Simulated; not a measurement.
# Angle-resolved view of monolayer T-TiS2, strain +3 %, part 2 of 2

Aim: the bands that angle-resolved photoemission would see on monolayer T-TiS2, strain +3 %, and the vacuum level.

DFT, PBEsol, plane-wave PAW, scalar-relativistic; PAW set soft_1.

So far, gap on the k-mesh (eV): step 2 (relaxation) 0.366.

### 3. Layer-resolved bands, DOS and potential (continued)

Peaks of A(k,E) at the labelled points: for each region the eleven nearest the zero at most, each over 6 % of that point's highest, and the highest may be left out; weight and spread sum the levels within three half widths or 0.3 eV, so near peaks share levels. Peaks of the spectral function, the first 40 of 57 rows:

```
point  weight on  E (eV)  A (1/eV)  weight near the peak  rms spread of levels (eV)
    K      total   -3.93     7.866                     3                      0.053
    K      total   -2.25     4.339                     3                      0.106
    K      total   -2.05     6.939                     3                      0.106
    K      total    0.95     3.309                     1                          0
    K      total    1.67     6.443                     2                          0
    K      total    3.29     6.362                     2                          0
    K        top   -3.91     2.206                 0.858                      0.054
    K        top   -2.27      1.52                 0.912                      0.111
    K        top   -2.05     1.887                 0.912                      0.111
    K        top    0.95      0.17                 0.049                          0
    K        top    1.67     0.454                  0.14                          0
    K        top    3.29     0.862                 0.271                          0
    K     middle   -3.93     1.769                 0.626                      0.046
    K     middle   -2.05     2.191                 0.735                      0.061
    K     middle    0.95     2.326                 0.704                          0
    K     middle    1.67     4.848                 1.509                          0
    K     middle    3.29     3.789                  1.19                          0
    Γ      total   -4.19     3.224                     1                          0
    Γ      total   -2.87     6.384                     2                          0
    Γ      total   -0.93     3.317                     1                          0
    Γ      total    0.01     6.678                     2                          0
    Γ      total    0.49     6.684                     2                          0
    Γ      total    1.39      3.31                     1                          0
    Γ        top   -4.19     0.826                 0.257                          0
    Γ        top   -2.87     1.127                 0.352                          0
    Γ        top   -0.93     0.966                 0.293                          0
    Γ        top    0.01      2.38                 0.741                          0
    Γ        top    0.47     0.416                 0.096                          0
    Γ        top    1.39     0.523                 0.157                          0
    Γ     middle   -4.19     1.219                 0.378                          0
    Γ     middle   -2.87     2.796                 0.878                          0
    Γ     middle   -0.93     0.631                 0.186                          0
    Γ     middle    0.01     0.626                 0.129                          0
    Γ     middle    0.49     4.647                 1.449                          0
    Γ     middle    1.39     1.526                  0.46                          0
    M      total   -4.91     3.194                     1                          0
    M      total   -3.71     3.267                     1                          0
    M      total   -2.61     4.114                     2                      0.087
    M      total   -2.45     4.107                     2                      0.087
    M      total   -1.51     5.061                     2                      0.053
```

The DOS has structure finer than the step of the table below, so its rows give means over 1 eV, whole bins alone (the curve runs from -15.0 to 5.81 eV). Peaks (eV: height): total -11.7: 9.22, -3.8: 5.64, -2.7: 7.30, 1.6: 7.75; S 3p -3.8: 4.39, -2.7: 4.71, -2.2: 2.22, -1.5: 3.04; Ti 3d -2.7: 2.37, 0.9: 3.22, 1.5: 6.43, 3.7: 2.52; S 3s -11.7: 8.27; Ti 4s -13.0: 0.288, -12.7: 0.277, -12.4: 0.261, -4.4: 0.148.

* holds the states left over by the projection beside any projected weight of its own. DOS against E, zero at the valence-band maximum; means over each step; values in states/eV/cell:

```
E (eV)   total    S 3p    Ti 3d     S 3s    Ti 4s   Ti 4p*
   -14  7.2e-5       0        0   4.0e-5   3.0e-5        0
   -13   0.570  0.0138  0.00268    0.359    0.191  0.00211
   -12    3.34  0.0450    0.230     2.90    0.144   0.0232
   -11  0.0858  6.4e-4  0.00769   0.0768   1.2e-4   5.8e-4
   -10       0       0        0        0        0        0
    -9       0       0        0        0        0        0
    -8       0       0        0        0        0        0
    -7       0       0        0        0        0        0
    -6       0       0        0        0        0        0
    -5   0.463   0.316   0.0830  0.00813   0.0504  0.00531
    -4    3.15    2.34    0.550   0.0945    0.109   0.0564
    -3    3.31    2.18     1.01   0.0358   0.0434   0.0461
    -2    2.72    2.08    0.515   0.0613   0.0176   0.0456
    -1    2.09    1.79    0.244   0.0215  0.00475   0.0298
     0   0.509   0.277    0.214  0.00562  0.00341  0.00868
     1    3.20   0.498     2.61   0.0200   0.0220   0.0523
     2    2.56   0.440     2.07  0.00183   0.0266   0.0273
     3    2.15   0.744     1.22   0.0765  0.00110    0.113
     4    1.85   0.676     1.02   0.0844  0.00448   0.0613
     5  0.0192  4.3e-4   1.0e-4  0.00182  0.00307   0.0138
```

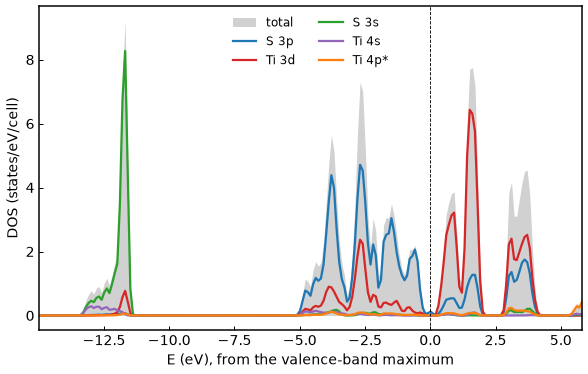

DOS, plotted against E.

Sums over each group's atoms; a table of it gives point samples, which can step over narrow peaks. Table of DOS of the group by E, zero at the valence-band maximum; values in states/eV:

```
E (eV)  layer 1: S 3p  layer 3: S 3p  layer 2: Ti 3d  layer 1: S 3s  layer 3: S 3s  layer 2: Ti 4s
   -14              0              0               0              0              0               0
   -12         0.0231         0.0231           0.143           1.06           1.06           0.165
   -10              0              0               0              0              0               0
    -8              0              0               0              0              0               0
    -6              0              0               0              0              0               0
    -4           1.27           1.27           0.684         0.0432         0.0432          0.0864
    -2          0.660          0.660           0.377         0.0286         0.0286          0.0125
     0         0.0407         0.0407         0.00282         1.2e-5         1.2e-5          1.2e-5
     2         0.0930         0.0930           0.750         4.2e-4         4.2e-4         0.00850
     4          0.211          0.211           0.709         0.0401         0.0401         0.00729
```

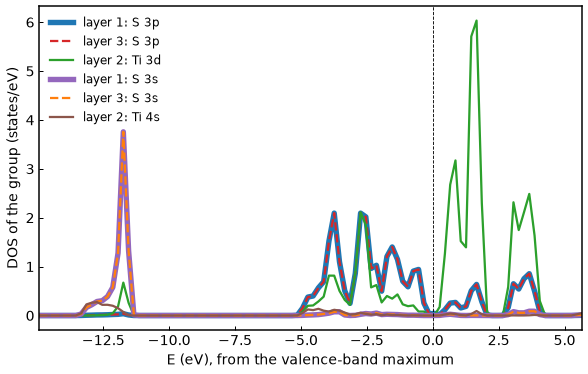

DOS of the group against E.

This run's widths, added to any smearing of the DOS itself: Gaussian 0.6 eV, Lorentzian 0.05 eV. The intensity by binding energy, zero at the valence-band maximum; values in % of the maximum within 13 eV:

```
binding energy (eV)  21.2 eV  40.8 eV  600 eV  1486.7 eV  9251.7 eV
                  0     5.51     2.18    2.82       1.18      0.169
                  2     55.7     40.3    28.8       12.5       3.13
                  4     66.8     46.5    35.5       16.0       4.91
                  6    0.296    0.237   0.176     0.0907     0.0429
                  8   0.0831   0.0977  0.0945     0.0704     0.0570
                 10   0.0410    0.197   0.263      0.251      0.245
                 12        -     51.6    76.2       76.3       76.5
                 14        -    0.186   0.293      0.292      0.296
```

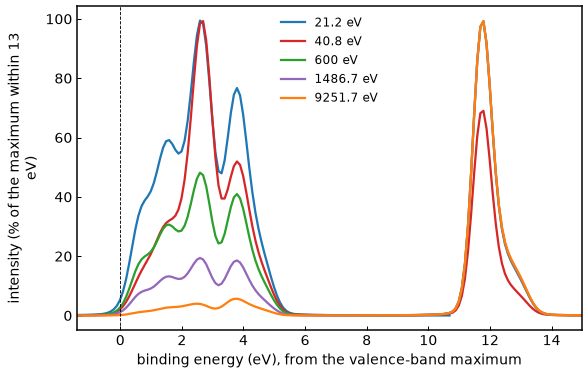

Intensity, plotted against binding energy.

Maxima picked by a test of local sharpness, so broad peaks and shoulders can be missing; peaks within 0.45 eV of a curve's cut are left out. Valence peaks, by row:

```
photon energy (eV)  binding energy (eV)  height (% of the maximum within 13 eV)  main shell  its share (%)
              21.2                3.764                                   76.73        S 3p          81.66
              21.2                2.614                                     100        S 3p          69.93
              21.2                1.564                                   59.29        S 3p           86.3
              40.8                11.76                                    69.7        S 3s          71.17
              40.8                3.814                                   52.01       Ti 3d             79
              40.8                2.664                                     100       Ti 3d          89.13
               600                11.76                                     100        S 3s          96.69
               600                3.764                                      41        S 3p          79.76
               600                2.614                                   48.34        S 3p          75.49
               600                1.564                                   30.74        S 3p          86.88
              1487                11.76                                     100        S 3s          98.71
              1487                3.764                                   18.61        S 3p          74.65
              1487                2.614                                   19.44        S 3p          79.77
              1487                1.564                                   13.24        S 3p          85.67
              9252                11.76                                     100        S 3s          99.14
              9252                3.764                                   5.701        S 3s          54.19
              9252                2.514                                   4.001        S 3p          46.19
```

From the valence-band maximum. Table of planar mean, electrostatic potential by z:

```
z (Å)  planar mean, electrostatic potential (eV)
    0                                       6.07
    2                                       6.07
    4                                       6.07
    6                                       5.78
    8                                      -6.75
   10                                      -6.78
   12                                       5.89
   14                                       6.07
   16                                       6.07
```

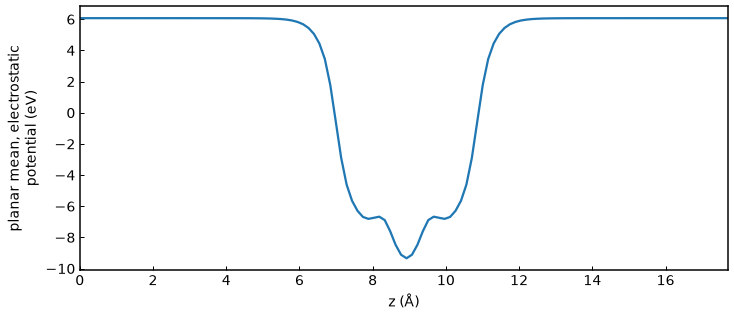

Planar mean, electrostatic potential against z.

The intensity has structure finer than the step of the table below, so its rows give means over 2 eV, whole bins alone (the curve runs from -15.0 to 1.41 eV). Peaks (eV: height): S K-beta -3.8: 87.7, -2.6: 99.7; S K-beta, E along x -3.8: 90.5, -2.6: 103; S K-beta, E along y -3.8: 90.5, -2.6: 103; S K-beta, E along z -3.7: 83.0, -2.6: 93.7; S L2,3 -11.7: 96.7.

Shapes are the site's partial DOS without matrix elements, which overweights lines from ligand s bands. Table of intensity by emission energy less the core level's binding energy, zero at the valence-band maximum; means over each step; values in % of the unpolarised maximum:

```
emission energy less the core level's binding energy (eV)  S K-beta  S K-beta, E along x  S K-beta, E along y  S K-beta, E along z  S L2,3  Ti L-alpha
                                                      -12      1.30                 1.07                 1.07                 1.75    26.5        7.26
                                                      -10     0.746                0.746                0.746                0.746   0.218       0.397
                                                       -8      1.40                 1.46                 1.46                 1.28  0.0359       0.280
                                                       -6      6.04                 6.82                 6.82                 4.48  0.0247        1.22
                                                       -4      60.0                 64.1                 64.1                 51.8   0.962        27.3
                                                       -2      80.1                 79.0                 79.0                 82.2   0.823        44.5
                                                        0      24.1                 18.5                 18.5                 35.3  0.0633        4.41
```

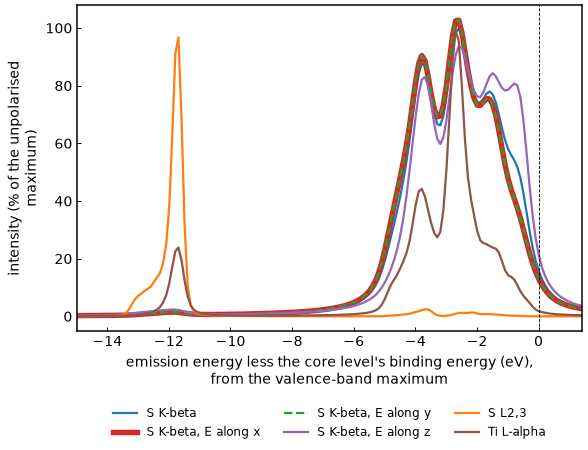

Intensity, plotted against emission energy less the core level's binding energy.

Window up to 5.8 eV. Shell moments, by row:

```
element  shell  occupied states an atom  centre of occupied part (eV)  rms width of occupied part (eV)  centre up to the window's top (eV)  rms width up to the window's top (eV)
      S     3s                     1.78                        -11.36                            2.209                              -10.59                                  3.914
      S     3p                    4.502                        -2.617                             1.41                              -1.524                                  2.515
     Ti     4s                   0.5607                        -9.039                            4.361                              -7.664                                  5.584
     Ti    4p*                   0.2123                        -3.801                            3.193                              0.9457                                  4.252
     Ti     3d                    2.663                        -3.588                            2.731                              0.4502                                  2.998
```

Recipe: projected DOS times atomic cross section and asymmetry factor (linear light, 0° from the polarisation), occupied states only, Fermi edge at 20 K, a Lorentzian width of 0.05 eV growing by 0 eV per eV of binding energy, and a resolution of 0.6 eV. Each atom is damped by exp[−depth/(λ cos θ)], θ = 0° from the normal, λ from the universal curve. Curves are cut 10 eV under the photon energy, above any shell that the free atom's threshold puts out of reach, or at the lower edge of the window: 10.7 eV at 21.2 eV, 15 eV at 40.8 eV, 15 eV at 600 eV, 15 eV at 1486.7 eV and 15 eV at 9251.7 eV. A star in tables and legends marks shells that hold the states left over by the projection (0.9 % of the filled ones), a stand-in for orbitals that the files don't project on. Matrix elements of the solid and inelastic losses aren't modelled, nor non-dipole terms, which matter above 3 keV.

How the area divides among the shells (%):

```
shell  21.2 eV  40.8 eV  600 eV  1486.7 eV  9251.7 eV
 S 3s      0.0     19.6    42.6       64.9       90.2
 S 3p     79.4     11.7    47.3       30.0        5.1
Ti 4s      0.2      0.9     1.4        2.3        4.6
Ti 3d     20.4     67.7     8.5        2.6        0.1
```

Regions along c: top from 9.9 to 14.3 Å, middle from 8.3 to 9.5 Å.

States with weight above 0.08 nearest the zero at K of the zone, within the window kept, -4.9 to 3.3 eV (levels that the program groups as degenerate share a row):

```
E (eV)  weight, total  weight, top  weight, middle
 -3.94           2.00         0.54            0.49
 -3.83           1.00         0.32            0.14
 -2.27           1.00         0.39            0.06
 -2.05           2.00         0.52            0.68
  0.95           1.00         0.05            0.70
  1.66           2.00         0.14            1.51
  3.29           2.00         0.27            1.19
```

States with weight above 0.08 nearest the zero at Γ of the zone, within the window kept, -4.9 to 3.3 eV (levels that the program groups as degenerate share a row):

```
E (eV)  weight, total  weight, top  weight, middle
 -4.19           1.00         0.26            0.38
 -2.88           2.00         0.35            0.88
 -0.93           1.00         0.29            0.19
  0.00           2.00         0.74            0.13
  0.48           2.00         0.10            1.45
  1.39           1.00         0.16            0.46
```

States with weight above 0.08 nearest the zero at M of the zone, within the window kept, -4.9 to 3.3 eV (levels that the program groups as degenerate share a row):

```
E (eV)  weight, total  weight, top  weight, middle
 -4.92           1.00         0.28            0.23
 -3.71           1.00         0.34            0.15
 -2.62           1.00         0.23            0.30
 -2.45           1.00         0.25            0.36
 -1.57           1.00         0.32            0.21
 -1.46           1.00         0.33            0.14
  0.39           1.00         0.15            0.50
  1.40           1.00         0.01            0.91
  1.67           1.00         0.03            0.81
```

The largest force component on a free atom is 0.063 eV/Å. The relaxation held a dispersion term that this run leaves out, so the two needn't agree; the term doesn't enter the levels.

### 4. Outcome

- ionisation potential: 6.07 eV
- electron affinity (Kohn–Sham): 5.68 eV

In words: The valence top of monolayer T-TiS2, strain +3 % lies 6.07 eV below the vacuum and the lowest empty level 5.68 eV. The gap on the path is indirect, from Γ to M. At 21.2 eV the valence spectrum has its highest listed peaks within 10.2 eV at 1.6 eV (S 3p), 2.6 eV (S 3p) and 3.8 eV (S 3p). At 1486.7 eV the valence spectrum has its highest listed peak within 13 eV at 11.8 eV (S 3s). The shell named is the one with most of the intensity, cross sections included, not always the one with most states there. In the main run, from 1486.7 eV towards hard X-rays the S 3s share grows by 25 points, as its cross section falls more slowly with photon energy than those of the shells it gains on. The strain counts from the parent's lattice, not from this functional's own. The affinity uses the Kohn–Sham gap, which is too small, so the true affinity is lower and the true ionisation potential usually higher.

Run times and hardware (TiS2, 3 atoms, cutoff 420 eV), all on 4 threads of Arm Neoverse V2, shared host:

| run | level | k-mesh | wall time |
| --- | --- | --- | --- |
| relaxation of atoms | PBEsol+D3(BJ) | 6×6×1 | 1.5 s |
| SCF, states at listed k-points and DOS | PBEsol | 12×12×1 | 3 s |

[Logs are printed without paths, hosts, clocks, repeated set-up lines and the standing remarks that a program may print on its own settings, such as how far it seeks lower states.]

[Hosts, paths, dates, database ids (printed as entryN), source tags and the programs' standing remarks are cut or masked in the printed files.]

[Maps of the electrostatic potential energy from the program leave out the sawtooth potential of an applied field or a dipole correction, so their vacuum need not be flat; work functions include it.]
